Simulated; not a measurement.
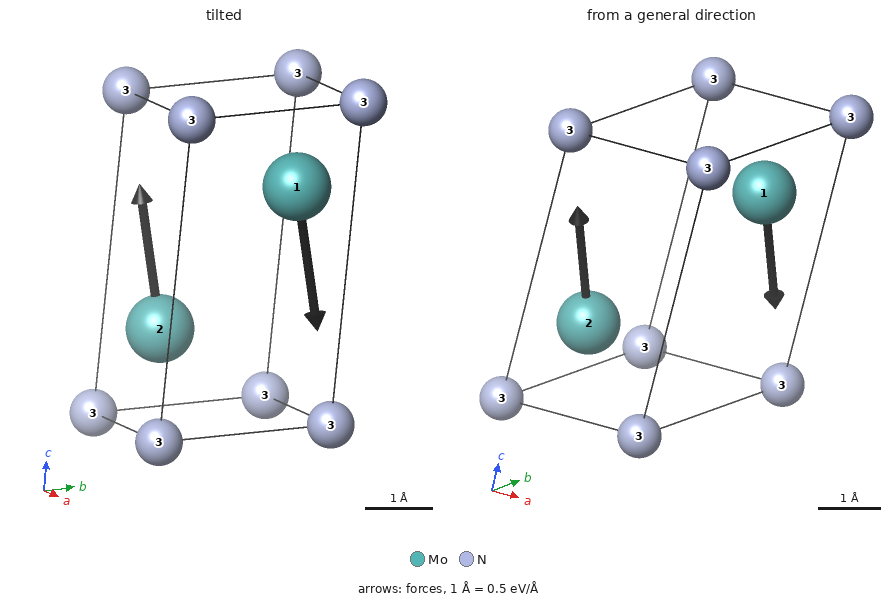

Spheres-only model, viewed slightly off an axis and from a general direction. The lines enclose the cell (the run's own, in a reduced setting); boundary atoms appear with their images. The arrows are the computed forces on the atoms.

System: Mo2N. Run with an electronic-structure code, DFT PBEsol, scalar-relativistic, plane waves, PAW and these settings: plane waves to 420 eV, k-points about 0.15 Å⁻¹ apart, Gaussian smearing of 0.15 eV, no spin polarisation.

Has this structure been optimised to equilibrium?

Answer. No. The atoms still feel forces of up to about 0.89 eV/Å, far above a usual threshold of 0.01 to 0.03 eV/Å.

Which atom is furthest from force balance?

Answer. Mo1 and Mo2, about 0.89 eV/Å.

The starting point was a structure listed in the Materials Project. The cell was then strained or its atoms displaced on purpose. The program was used for an electronic-structure calculation on it.

The PBEsol single point behind this (3 atoms in its input) took 4.8 s of wall time on 2 threads of Intel Xeon 6975P-C (Granite Rapids), with a peak memory of 0.58 GiB. The host was shared with other jobs. The program was a development build.
